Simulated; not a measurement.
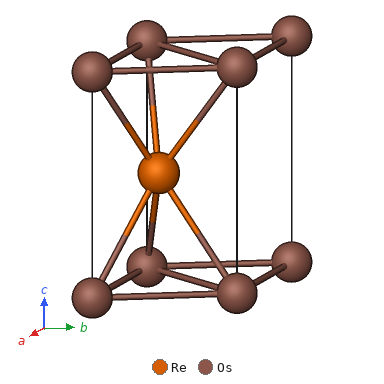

System: ReOs, space group P-6m2 (No. 187). The picture shows the cell.

Starting cell:
```xyz
2
Lattice="2.7573 0.0000 0.0000 -1.3787 2.3879 0.0000 0.0000 0.0000 4.3824" Properties=species:S:1:pos:R:3 pbc="T T T"
Re    1.3787    0.7960    2.1912
Os    0.0000    0.0000    0.0000
```

Method: biaxial strain in the xy plane and strain along z of a crystal, fractional coordinates fixed, by plane-wave density functional theory with PAW datasets, free energies less that of the undisturbed cell, pressure positive in compression. Level: PBEsol, no spin polarisation.

wave cutoff 420 eV; k mesh 21×21×12; occupations Gaussian; smearing width 0.15 eV; k shift (0, 0, 0) (mesh steps); start as given.

Predict the map of the energy change and pressure over strain zz and strain xx = yy. The grid: strain zz −0.03, 0, 0.03 ; strain xx = yy −0.03, 0, 0.03.

At the origin the energy is lower than all eight neighbouring grid points, so a minimum lies at or close to the given structure. The energy change is least, 0 meV/atom, at strain zz of 0 and strain xx = yy of 0, and largest, 181 meV/atom, at strain zz of 0.03 and strain xx = yy of 0.03. Near the origin the softest direction lies along strain zz, turned by about 19° so that strain xx = yy takes the opposite sign; the curvature across the valley is 3.2 times that along it. The pressure is least, −34.21 GPa, at strain zz of 0.03 and strain xx = yy of 0.03, and largest, 36.84 GPa, at strain zz of −0.03 and strain xx = yy of −0.03.

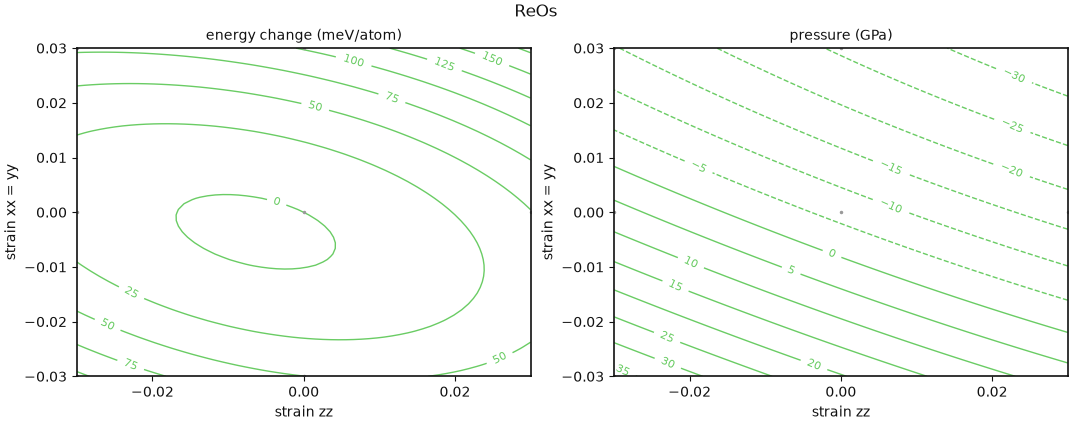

Caveats: reference crystal is not relaxed.

Timing: 9 of the runs behind this (PBEsol single point; inputs of 2 atoms) took 9.4 to 12 s of wall time each (median 9.7 s), on one thread (processor not recorded). The program was a development build.
